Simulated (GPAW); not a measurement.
**PbSe (Clausthalite): optical spectrum from first principles**

Wanted: where PbSe (Clausthalite) starts to absorb, how strongly, and its refractive index.

Calculated with GPAW 26.7.0; DFT, PBE, plane-wave PAW (GPAW data sets), scalar-relativistic, RPA, optical limit.

## Step 1: The starting structure

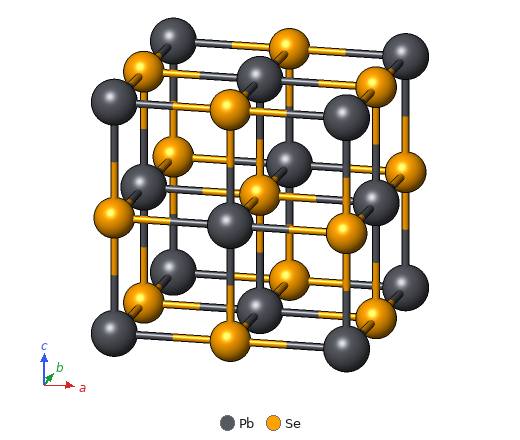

The starting structure, seen slightly off an axis (lead dark grey, selenium orange). This picture shows the conventional cell, with its axes. Some periodic images of atoms are drawn too.

## Step 2: Ground state

The self-consistent density comes first; it also tells whether there is a gap, which decides the occupations and the need for a Drude term.

This step: DFT, PBE, plane-wave PAW (GPAW data sets), scalar-relativistic, ground state (GPAW 26.7.0).

The input, gs.py:

```python
from ase import Atoms
from ase.dft.bandgap import bandgap
from gpaw import GPAW, PW, FermiDirac

atoms = Atoms(['Pb', 'Se'],
              cell=[[0.000000000000, 3.060650000000, 3.060650000000],
                    [3.060650000000, 0.000000000000, 3.060650000000],
                    [3.060650000000, 3.060650000000, 0.000000000000]],
              scaled_positions=[[0.000000000000, 0.000000000000, 0.000000000000],
                                [0.500000000000, 0.500000000000, 0.500000000000]],
              pbc=[True, True, True])
atoms.calc = GPAW(mode=PW(500), xc='PBE', kpts={'size': (6, 6, 6), 'gamma': True},
                  occupations=FermiDirac(0.05), maxiter=150, txt='gs.txt')
print('energy (eV)', atoms.get_potential_energy())
print('Fermi level (eV)', atoms.calc.get_fermi_level())
print('valence electrons', atoms.calc.get_number_of_electrons())
print('gap (eV)', bandgap(atoms.calc, output=None)[0])
print('direct gap (eV)', bandgap(atoms.calc, direct=True, output=None)[0])
atoms.calc.write('gs.gpw')
```

Started as:

```bash
$ OMP_NUM_THREADS=1 python gs.py
```

Numbers of over 12 decimals in the logs are rounded to 6 here.

The log of the run:

```text
__  _  _
 | _ |_)|_||  |
 |__||  | ||/\| - 26.7.0

Versions:
  Python: 3.12.14
  ASE:    3.29.0
  Numpy:  2.5.5
  Scipy:  1.18.1
  Libxc:  7.0.0

Input parameters:
  mode=PW(ecut=500.0),
  kpts=MonkhorstPack(size=(6, 6, 6), gamma=True),
  maxiter=150,
  occupations=Occupations(name='fermi-dirac', width=0.05, fixmagmom=False),
  xc=XC(name='PBE')

Diagonalizing LCAO Hamiltonian
Converting LCAO to pw mode

                Se

       Pb

Atoms  # Å, Bohr magnetons
|   | symbol |        x |        y |        z |    initial magnetic moments |
| 0 |     Pb | 0.000000 | 0.000000 | 0.000000 | ( 0.0000,  0.0000,  0.0000) |
| 1 |     Se | 3.060650 | 3.060650 | 3.060650 | ( 0.0000,  0.0000,  0.0000) |

Unit cell  # Å
| periodic |        x |        y |        z |  lengths |    angles |
|      yes | 0.000000 | 3.060650 | 3.060650 | 4.328413 | 60.000000 |
|      yes | 3.060650 | 0.000000 | 3.060650 | 4.328413 | 60.000000 |
|      yes | 3.060650 | 3.060650 | 0.000000 | 4.328413 | 60.000000 |

Number of symmetries: 48
Symmetry operations  # r_c * U_cc + t_c -> r_c
|    | kind |            matrix            |
|  0 |  σ   |  1, 0, 0,  1, 0,-1,  1,-1, 0 |
|  1 |  C2  |  1, 0, 0,  1,-1, 0,  1, 0,-1 |
|  2 |  E   |  1, 0, 0,  0, 1, 0,  0, 0, 1 |
|  3 |  σ   |  1, 0, 0,  0, 0, 1,  0, 1, 0 |
|  4 |  C4  |  1, 0,-1,  1, 0, 0,  1,-1, 0 |
|  5 |  S6  |  1, 0,-1,  1,-1, 0,  1, 0, 0 |
|  6 |  σ   |  1, 0,-1,  0, 1,-1,  0, 0,-1 |
|  7 |  C3  |  1, 0,-1,  0, 0,-1,  0, 1,-1 |
|  8 |  S6  |  1,-1, 0,  1, 0, 0,  1, 0,-1 |
|  9 |  C4  |  1,-1, 0,  1, 0,-1,  1, 0, 0 |
| 10 |  C3  |  1,-1, 0,  0,-1, 1,  0,-1, 0 |
| 11 |  σ   |  1,-1, 0,  0,-1, 0,  0,-1, 1 |
| 12 |  σ   |  0, 1, 0,  1, 0, 0,  0, 0, 1 |
| 13 |  C4  |  0, 1, 0,  0, 1,-1, -1, 1, 0 |
| 14 |  C3  |  0, 1, 0,  0, 0, 1,  1, 0, 0 |
| 15 |  S6  |  0, 1, 0, -1, 1, 0,  0, 1,-1 |
| 16 |  C2  |  0, 1,-1,  1, 0,-1,  0, 0,-1 |
| 17 |  σ   |  0, 1,-1,  0, 1, 0, -1, 1, 0 |
| 18 |  S4  |  0, 1,-1,  0, 0,-1,  1, 0,-1 |
| 19 |  C4  |  0, 1,-1, -1, 1, 0,  0, 1, 0 |
| 20 |  C3  |  0, 0, 1,  1, 0, 0,  0, 1, 0 |
| 21 |  σ   |  0, 0, 1,  0, 1, 0,  1, 0, 0 |
| 22 |  S6  |  0, 0, 1,  0,-1, 1, -1, 0, 1 |
| 23 |  C4  |  0, 0, 1, -1, 0, 1,  0,-1, 1 |
| 24 |  S4  |  0, 0,-1,  1, 0,-1,  0, 1,-1 |
| 25 |  C3  |  0, 0,-1,  0, 1,-1,  1, 0,-1 |
| 26 |  C2  |  0, 0,-1,  0,-1, 0, -1, 0, 0 |
| 27 |  S6  |  0, 0,-1, -1, 0, 0,  0,-1, 0 |
| 28 |  S4  |  0,-1, 1,  1,-1, 0,  0,-1, 0 |
| 29 |  C4  |  0,-1, 1,  0, 0, 1, -1, 0, 1 |
| 30 |  C2  |  0,-1, 1,  0,-1, 0,  1,-1, 0 |
| 31 |  σ   |  0,-1, 1, -1, 0, 1,  0, 0, 1 |
| 32 |  C3  |  0,-1, 0,  1,-1, 0,  0,-1, 1 |
| 33 |  S6  |  0,-1, 0,  0, 0,-1, -1, 0, 0 |
| 34 |  S4  |  0,-1, 0,  0,-1, 1,  1,-1, 0 |
| 35 |  C2  |  0,-1, 0, -1, 0, 0,  0, 0,-1 |
| 36 |  C2  | -1, 1, 0,  0, 1, 0,  0, 1,-1 |
| 37 |  S6  | -1, 1, 0,  0, 1,-1,  0, 1, 0 |
| 38 |  S4  | -1, 1, 0, -1, 0, 1, -1, 0, 0 |
| 39 |  C3  | -1, 1, 0, -1, 0, 0, -1, 0, 1 |
| 40 |  S6  | -1, 0, 1,  0, 0, 1,  0,-1, 1 |
| 41 |  C2  | -1, 0, 1,  0,-1, 1,  0, 0, 1 |
| 42 |  C3  | -1, 0, 1, -1, 1, 0, -1, 0, 0 |
| 43 |  S4  | -1, 0, 1, -1, 0, 0, -1, 1, 0 |
| 44 |  C2  | -1, 0, 0,  0, 0,-1,  0,-1, 0 |
| 45 |  i   | -1, 0, 0,  0,-1, 0,  0, 0,-1 |
| 46 |  σ   | -1, 0, 0, -1, 1, 0, -1, 0, 1 |
| 47 |  C2  | -1, 0, 0, -1, 0, 1, -1, 1, 0 |

BZ-sampling:
  Number of BZ points: 216
  Number of IBZ points: 16

  Monkhorst-Pack size: [6, 6, 6]
  Monkhorst-Pack shift: [0.083333, 0.083333, 0.083333]

K-points  # in reciprocal-cell coordinates
|     |                                coordinates |     weight |
|   0 | (  0.00000000,   0.00000000,   0.00000000) | 0.00462963 |
|   1 | (  0.16666667,   0.16666667,   0.00000000) | 0.02777778 |
|   2 | (  0.16666667,   0.16666667,   0.16666667) | 0.03703704 |
|   3 | (  0.33333333,   0.16666667,   0.16666667) | 0.05555556 |
|   4 | (  0.33333333,   0.33333333,  -0.33333333) | 0.05555556 |
|   5 | (  0.33333333,   0.33333333,   0.00000000) | 0.02777778 |
|   6 | (  0.33333333,   0.33333333,   0.16666667) | 0.11111111 |
|   7 | (  0.33333333,   0.33333333,   0.33333333) | 0.03703704 |
|   8 | (  0.50000000,   0.33333333,  -0.33333333) | 0.11111111 |
|   9 | (  0.50000000,   0.33333333,  -0.16666667) | 0.05555556 |
| ... |                                            |            |
|  15 | (  0.50000000,   0.50000000,   0.50000000) | 0.01851852 |

Plane wave coefficients: 1470
Cutoff: 500.0 eV

Spin-components: 1 (collinear spins)
Bands:           13
Projectors:      11
Spin-degeneracy: 2
Datatype:        complex128

Parallelization:
  kpt:    1
  domain: 1
  band:   1

Density:
  Valence electrons: 20.0
  Components: 1
  Grid points: [24 24 24]
  Charge: 0.0  # |e|

Potential:
  Grid points: [24 24 24]

species:
  Pb:
    name:    Lead
    id:
    Z:       82.0
    valence: 14
    core:    68
    charge:  0.0  # [|e|]
    compensation charges:
      type: gauss
      rc: 0.38  # [Å]
      lmax: 2
    cutoffs:
      filter: 2.36  # [Å]
      core: 2.43  # [Å]
    projectors
    | kind |    occ | energy [eV] | rcut [Å] |
    |   6s |  2.000 |     -11.969 |    1.259 |
    |   6p |  2.000 |      -3.506 |    1.275 |
    |   5d | 10.000 |     -21.211 |    1.217 |
    |    s |        |      15.243 |    1.259 |
    |    p |        |      23.705 |    1.275 |
    |    d |        |       6.001 |    1.217 |

    Using partial waves for Pb as LCAO basis

  Se:
    name:    Selenium
    id:
    Z:       34.0
    valence: 6
    core:    28
    charge:  0.0  # [|e|]
    compensation charges:
      type: gauss
      rc: 0.27  # [Å]
      lmax: 2
    cutoffs:
      filter: 1.77  # [Å]
      core: 2.67  # [Å]
    projectors
    | kind |    occ | energy [eV] | rcut [Å] |
    |   4s |  2.000 |     -17.277 |    0.847 |
    |   4p |  4.000 |      -6.512 |    1.005 |
    |    s |        |       9.935 |    0.847 |
    |    p |        |      20.699 |    1.005 |
    |    d |        |       0.000 |    0.847 |

    Using partial waves for Se as LCAO basis

Reference energy: -633377.995495  # eV

eigensolver:
  PPCG
  Converge bands: occupied
  niter=2

density mixing:
  MSR1-Mixer
  Pratt-step length: 0.05
  Maximum mixing coefficient: 0.75
  Old densities: 10
  SVD Regularization: 0.005
  Good broyden scale: 1.0
  Trust region scale: 1.0
  Backstep threshold: 4.0
  History deletion threshold: 6.0
  Fourier metric: weight=20.0, sigma=0.015

occupation numbers:
  Fermi-Dirac:
    width: 0.0500  # eV

poisson solver:
  ecut: 4000.0  # eV

xc functional:
  name: PBE with 2 nearest neighbor stencil

convergence criteria:
- Maximum [total energy] change in last 3 cyles: 0.0005 eV / valence electron
- Maximum integral of absolute [dens]ity change: 0.0001 electrons / valence electron
- Maximum integral of absolute [eigenst]ate change: 4e-08 eV^2 / valence electron
maximum number of iterations: 150

SCF iterations
|iter     |      energy | eigst |  dens |
|iter:   1||   -8.643599 | -0.09 |       |
|iter:   2||   -8.586563 | -1.85 | -1.23 |
|iter:   3||   -8.394723 | -1.59 | -1.28 |
|iter:   4||   -8.395534 | -3.46 | -1.85 |
|iter:   5||   -8.396303c| -4.26 | -2.27 |
|iter:   6||   -8.396351c| -5.26 | -3.16 |
|iter:   7||   -8.396356c| -6.50 | -3.68 |
|iter:   8||   -8.396356c| -7.45c| -4.33c|

Converged in 8 steps
SCF loop duration: 8.948 s (1.119 s/step)
Energy contributions relative to reference atoms: (reference = -633377.995495)

Energy contributions:
  Kinetic:          19.907246
  Coulomb:         -20.037620
  Zero:             -0.067894
  External:          0.000000
  Xc:               -8.197571
  Entropy:          -0.001035
  Spinorbit:         0.000000
  ----------------------------
  Free energy:      -8.396874
  Extrapolated:     -8.396356

dipole moment: (-25.873335, -25.873335, -25.873335)  # |e|*Ang

Fermi level: 6.261
Eigenvalues  # (at kpt = [0.000, 0.000, 0.000])
| band index |      eig [eV] | occ [0-2] |
|          0 |       -10.722 |     2.000 |
|        ... |               |           |
|          2 |       -10.720 |     2.000 |
|          3 |       -10.720 |     2.000 |
|          4 |       -10.720 |     2.000 |
|          5 |        -7.480 |     2.000 |
|          6 |        -0.129 |     2.000 |
|          7 |         4.213 |     2.000 |
|          8 |         4.213 |     2.000 |
|          9 |         4.213 |     2.000 |
|         10 |        10.792 |     0.000 |
|         11 |        10.792 |     0.000 |
|         12 |        10.792 |     0.000 |

Gap: 0.244 eV
Transition (v -> c):
  (s=0, k=15, n=9, [0.50, 0.50, 0.50]) -> (s=0, k=15, n=10, [0.50, 0.50, 0.50])
No difference between direct/indirect transitions

--- standard output ---
energy (eV) -8.396356
Fermi level (eV) 6.261444
valence electrons 20.0
gap (eV) 0.243829
direct gap (eV) 0.243829
```

Elapsed: 11 s, on 1 thread of Arm Neoverse N1, shared host; peak memory 0.14 GiB.

Numbers from this step:

| Quantity | Value |
| --- | --- |
| energy | -8.396 eV |
| Fermi energy | 6.261 eV |
| gap on the k-mesh | 0.2438 eV |
| direct gap on the mesh | 0.2438 eV |
| electrons | 20 |

There is a gap, 0.24 eV on this mesh (points off the mesh can give less), so no carriers' term is needed.

## Step 3: Bands for the response

At the fixed density, many empty bands are solved on the mesh of the response, since the spectrum sums over them.

This step: DFT, PBE, plane-wave PAW (GPAW data sets), scalar-relativistic, bands at fixed density (GPAW 26.7.0).

The input, nscf.py:

```python
from ase.dft.bandgap import bandgap
from gpaw import GPAW, FermiDirac

calc = GPAW('gs.gpw').fixed_density(kpts={'size': (10, 10, 10), 'gamma': True}, nbands=44, convergence={'bands': 38},
                                    occupations=FermiDirac(0.001), txt='nscf.txt')
print('gap (eV)', bandgap(calc, output=None)[0])
print('direct gap (eV)', bandgap(calc, direct=True, output=None)[0])
print('top band over the Fermi level (eV)', min(calc.get_eigenvalues(kpt=k)[37] for k in range(len(calc.get_ibz_k_points()))) - calc.get_fermi_level())
calc.write('full.gpw', mode='all')
```

Started as:

```bash
$ OMP_NUM_THREADS=1 python nscf.py
```

The log of the run:

```text
Diagonalizing LCAO Hamiltonian
Converting LCAO to pw mode
convergence criteria:
- Maximum integral of absolute [eigenst]ate change: 4e-08 eV^2 / valence electron
maximum number of iterations: 150

SCF iterations
|iter     |      energy | eigst |  dens |
|iter:   1||             | +3.64 |       |
|iter:   2||             | +2.22 |       |
|iter:   3||             | +1.35 |       |
|iter:   4||             | +0.47 |       |
|iter:   5||             | -0.23 |       |
|iter:   6||             | -0.96 |       |
|iter:   7||             | -1.63 |       |
|iter:   8||             | -2.37 |       |
|iter:   9||             | -3.10 |       |
|iter:  10||             | -3.82 |       |
|iter:  11||             | -4.45 |       |
|iter:  12||             | -5.08 |       |
|iter:  13||             | -5.63 |       |
|iter:  14||             | -6.11 |       |
|iter:  15||             | -6.55 |       |
|iter:  16||             | -6.98 |       |
|iter:  17||             | -7.36 |       |
|iter:  18||             | -7.74c|       |
SCF steps: 18
  __  _  _
 | _ |_)|_||  |
 |__||  | ||/\| - 26.7.0

Versions:
  Python: 3.12.14
  ASE:    3.29.0
  Numpy:  2.5.5
  Scipy:  1.18.1
  Libxc:  7.0.0

Input parameters:
  mode=PW(ecut=500.0),
  convergence={'bands': 38},
  gpts=array([24, 24, 24]),
  kpts=MonkhorstPack(size=(10, 10, 10), gamma=True),
  maxiter=150,
  nbands=44,
  occupations=Occupations(name='fermi-dirac', width=0.001, fixmagmom=False),
  parallel={},
  xc=XC(name='PBE')

--- standard output ---
gap (eV) 0.243829
direct gap (eV) 0.243829
top band over the Fermi level (eV) 28.691246
```

Wall time 2.6 min (1 thread); peak memory 0.21 GiB.

## Step 4: Dielectric function, RPA

Local fields let the induced charge screen the field inside the cell, which as a rule lowers ε, most along directions where the density is uneven.

This step: DFT, PBE, plane-wave PAW (GPAW data sets), scalar-relativistic, RPA, optical limit (GPAW 26.7.0).

The input, df.py:

```python
from gpaw.response.df import DielectricFunction

df = DielectricFunction('full.gpw', frequencies={'type': 'nonlinear', 'domega0': 0.03, 'omega2': 8},
                        ecut=50,
                        eta=0.15,
                        nbands=38,
                        txt='df.txt')
for direction in ['x']:
    df.get_dielectric_function(xc='RPA', direction=direction, filename=f'df_{direction}.csv')
```

Started as:

```bash
$ OMP_NUM_THREADS=1 python df.py
```

The log of the run:

```text
Using integrator: PointIntegrator
NonLinearFrequencyDescriptor(from 0.000 to 49.845 eV, 465 points)
Nonperiodic BCs:  [False False False]
Using integrator: PointIntegrator
NonLinearFrequencyDescriptor(from 0.000 to 49.845 eV, 465 points)
Nonperiodic BCs:  [False False False]

Calculating chi0 body with:
    Ground state adapter containing:
    Number of spins: 1
    Number of kpoints: 1000
    Number of irreducible kpoints: 47
    Number of completely occupied states: 10
    Number of partially occupied states: 10

    Linear response parametrization:
    q_c: [0.0, 0.0, 0.0]
    Number of frequency points: 465
    Planewave cutoff: 50.0
    Number of bands: 38
    Number of planewaves: 59
    Broadening (eta): 0.15

Integrating chi0 body.

Symmetries of q_c:
    Direct symmetries (Uq -> q): 48
    Indirect symmetries (TUq -> q): 0
In total 48 allowed symmetries.

47 groups of equivalent kpoints. 95.3% reduction.

Integral kind: spectral function

Calculating chi0 optical extensions with:
    Ground state adapter containing:
    Number of spins: 1
    Number of kpoints: 1000
    Number of irreducible kpoints: 47
    Number of completely occupied states: 10
    Number of partially occupied states: 10

    Linear response parametrization:
    Number of frequency points: 465
    Planewave cutoff: 50.0
    Number of bands: 38
    Number of planewaves: 59
    Broadening (eta): 0.15
Integrating chi0 head and wings.

Symmetries of q_c:
    Direct symmetries (Uq -> q): 48
    Indirect symmetries (TUq -> q): 0
In total 48 allowed symmetries.

47 groups of equivalent kpoints. 95.3% reduction.

Integral kind: spectral function wings
```

Wall time 21 s (1 thread); peak memory 0.3 GiB.

Read-outs, printed or worked out from the files:

```
electronic dielectric constant ε∞, mean over x, y and z (by symmetry where fewer were run) : 27.40
```

Some rows of df_x.csv (energy; Re and Im without local fields; Re and Im with them):

```text
0.000000, 29.189474, -0.000000, 27.400599, -0.000000
0.460735, 20.177591, 3.103563, 18.440933, 3.034439
0.943989, 25.892161, 3.151176, 23.807059, 2.915057
1.451455, 25.950858, 11.887645, 23.740083, 11.117419
1.984998, 33.287208, 23.463780, 30.129005, 20.666185
2.546682, -11.522785, 39.527854, -9.182160, 38.565457
3.138794, -2.901358, 20.344231, -2.498552, 18.623256
3.763875, -11.900678, 12.992933, -10.968408, 13.290585
4.424758, -5.645976, 5.256502, -5.645941, 4.999397
5.124608, -3.230585, 3.849682, -3.377252, 3.588126
5.866977, -1.713475, 2.815414, -2.110358, 2.497798
6.655862, -0.553046, 2.932059, -1.026207, 2.321887
7.495775, -0.009640, 3.390328, -0.354401, 2.316636
8.391833, -1.155468, 3.204541, -0.771334, 2.405361
9.349861, -1.152066, 2.220768, -0.905498, 1.673179
10.376517, -0.988394, 1.767781, -0.542119, 1.264236
11.479449, -0.719200, 1.492898, -0.178708, 1.131107
12.667487, -0.639240, 0.964049, -0.181522, 0.914227
13.950874, -0.340093, 0.532083, -0.183157, 0.585230
```

The Im ε, E ∥ x has structure finer than the step of the table below, so its rows give means over 1 eV, whole bins alone (the curve runs from 0 to 14.0 eV). Peaks (eV: height): 0.2: 7.99, 2.4: 50.2.

Sum at mesh points, not converged in k; values under the direct gap are tails of Lorentzian lines. The Im ε, E ∥ x by photon energy; means over each step:

| photon energy (eV) | Im ε, E ∥ x |
| --- | --- |
| 1 | 5.30 |
| 2 | 25.5 |
| 3 | 21.4 |
| 4 | 9.38 |
| 5 | 3.85 |
| 6 | 2.58 |
| 7 | 2.36 |
| 8 | 2.63 |
| 9 | 1.98 |
| 10 | 1.52 |
| 11 | 1.23 |
| 12 | 1.09 |
| 13 | 0.976 |

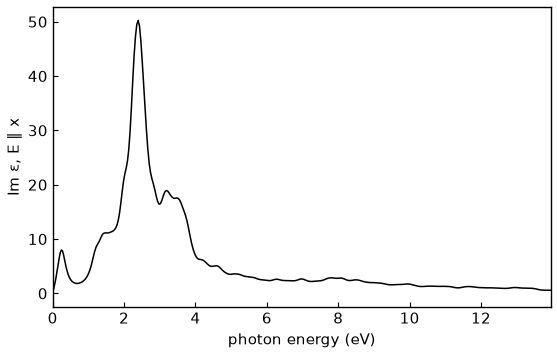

Im ε, E ∥ x against photon energy.

The reflectivity at normal incidence, E ∥ x has structure finer than the step of the table below, so its rows give means over 1 eV, whole bins alone (the curve runs from 0 to 14.0 eV). Peaks (eV: height): 2.6: 67.9, 3.9: 71.5, 8.7: 35.0, 13.7: 34.4.

Sum at mesh points, not converged in k. The reflectivity at normal incidence, E ∥ x by photon energy; means over each step:

```csv
photon energy (eV),"reflectivity at normal incidence, E ∥ x (%)"
1,43.9
2,54.3
3,60.1
4,66.1
5,57.1
6,44.2
7,31.1
8,29.3
9,33.7
10,30.5
11,27.0
12,24.6
13,23.8
```

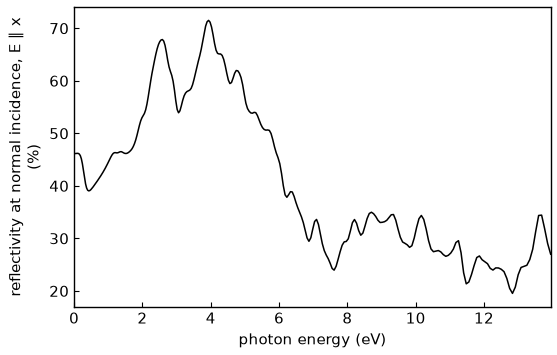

Reflectivity at normal incidence, E ∥ x, plotted against photon energy.

Sum at mesh points, not converged in k; values under the direct gap are tails of Lorentzian lines. Table of loss function −Im 1/ε at q → 0, E ∥ x by energy loss; read off at these points:

```csv
energy loss (eV),"loss function −Im 1/ε at q → 0, E ∥ x"
0.0,0
1.0,0.00580
2.0,0.0157
3.0,0.0579
4.0,0.0518
5.0,0.136
6.0,0.262
7.0,0.340
8.0,0.339
9.0,0.420
10.0,0.496
11.0,0.693
11.4,0.912
12.0,0.860
12.7,1.05
13.0,0.891
```

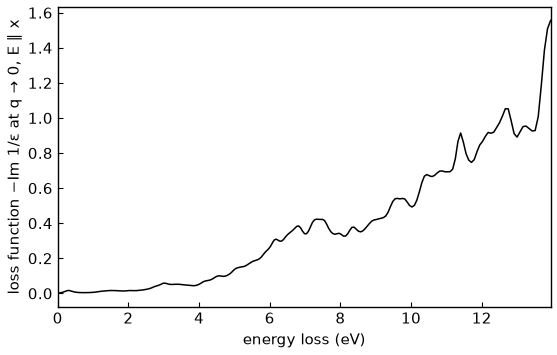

Loss function −Im 1/ε at q → 0, E ∥ x against energy loss.

The Im ε, E ∥ x has structure finer than the step of the table below, so its rows give means over 1 eV, whole bins alone (the curve runs from 0 to 14.0 eV). Peaks (eV: height): without local fields 2.4: 54.9; with local fields 0.2: 7.99, 2.4: 50.2.

Sum at mesh points, not converged in k; values under the direct gap are tails of Lorentzian lines. The Im ε, E ∥ x by photon energy; means over each step:

```csv
photon energy (eV),without local fields,with local fields
1,5.69,5.30
2,28.4,25.5
3,22.6,21.4
4,9.49,9.38
5,4.04,3.85
6,2.95,2.58
7,3.13,2.36
8,3.63,2.63
9,2.55,1.98
10,2.06,1.52
11,1.54,1.23
12,1.18,1.09
13,0.853,0.976
```

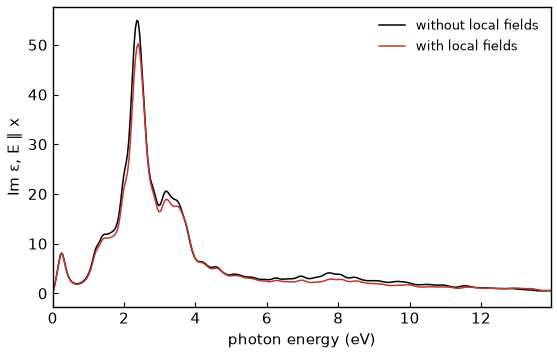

Im ε, E ∥ x, plotted against photon energy.

From ε follow the optical constants at some laser and lamp lines:

```
wavelength (nm)     n      k  R (%)     1/α
           1550  4.69  0.216   42.1  570 nm
            800  4.99  1.116   46.2   57 nm
            633  5.76  1.679   52.5   30 nm
            532  5.99  4.005   63.1   11 nm
            405  2.74  3.132   53.9   10 nm
            248  0.84  2.095   56.8  9.4 nm
            193  0.84  1.434   38.3   11 nm
```

Below the direct gap, k and the depth come from the tails of the Lorentzian lines, not from transitions.

## Step 5: Summary of results

```yaml
electronic_dielectric_constant_eps_infinity_mean_over_x_y_and_z_by_symmetry_where_fewer_were_run_rpa: 27.4
```

What this shows: At this level (PBE, RPA) PbSe has ε∞ = 27.4 and n = 4.69 at 1550 nm. On the mesh the gap is 0.24 eV and the least direct gap 0.24 eV. Local fields change the static value along x from 29.19 to 27.40 (-6 %). Excitons and phonon-assisted transitions are missing; PBE gaps are as a rule too small, which pulls the onset down and ε∞ up, while the missing spin-orbit coupling works the other way with such heavy atoms. Spin-orbit coupling is left out although heavy atoms are present. The gap is small and seen on the mesh alone; bands may touch between the points, and no carriers' term was added. The sum runs over mesh points 0.18 Å⁻¹ apart with no interpolation, so peaks are partly noise of the mesh; over so small a direct gap single mesh points weigh heavily, so ε∞, n and their changes from run to run can be far off.

[Machine, clock and banner lines and Python warnings are left out of the logs.]

[Logs are printed without paths, hosts, clocks, repeated set-up lines and the standing remarks that a program may print on its own settings, such as how far it seeks lower states.]

[Hosts, paths, dates, database ids (printed as entryN), source tags and the programs' standing remarks are cut or masked in the printed files.]
